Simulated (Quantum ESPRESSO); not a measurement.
# BaAl₄ seen along its three axes

BaAl₄, tetragonal, space group I4/mmm (No. 139); a = 4.445 Å and c = 11.160 Å. This is the relaxed structure, by PBEsol with D3(BJ) dispersion in Quantum ESPRESSO.

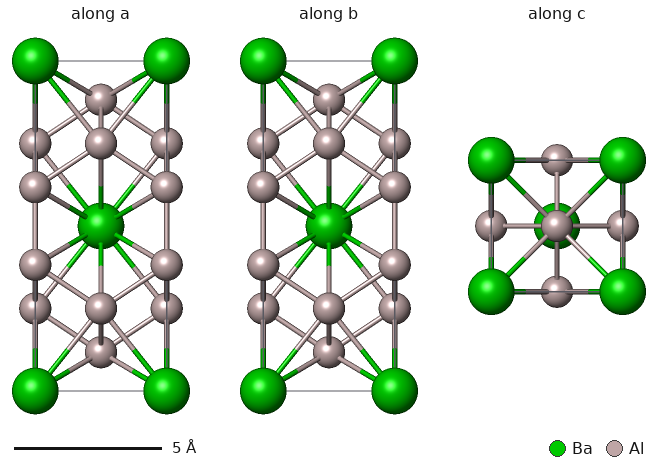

Down c the outline of the cell is a square, 4.44 Å on a side. The other two views show the cell's height c = 11.16 Å.

Atoms that lie behind one another merge in such a view: the 27 balls drawn show at 17 places down a, 17 places down b and 9 places down c.

Run time: 2.7 min on 8 MPI ranks of Arm Neoverse V2, shared host (Quantum ESPRESSO's pw.x, cell relaxation, PBEsol+D3(BJ), BaAl4, 5 atoms, k-mesh 8×8×8, cutoff 612.3 eV).

[This study's Quantum ESPRESSO runs used version 7.5.]
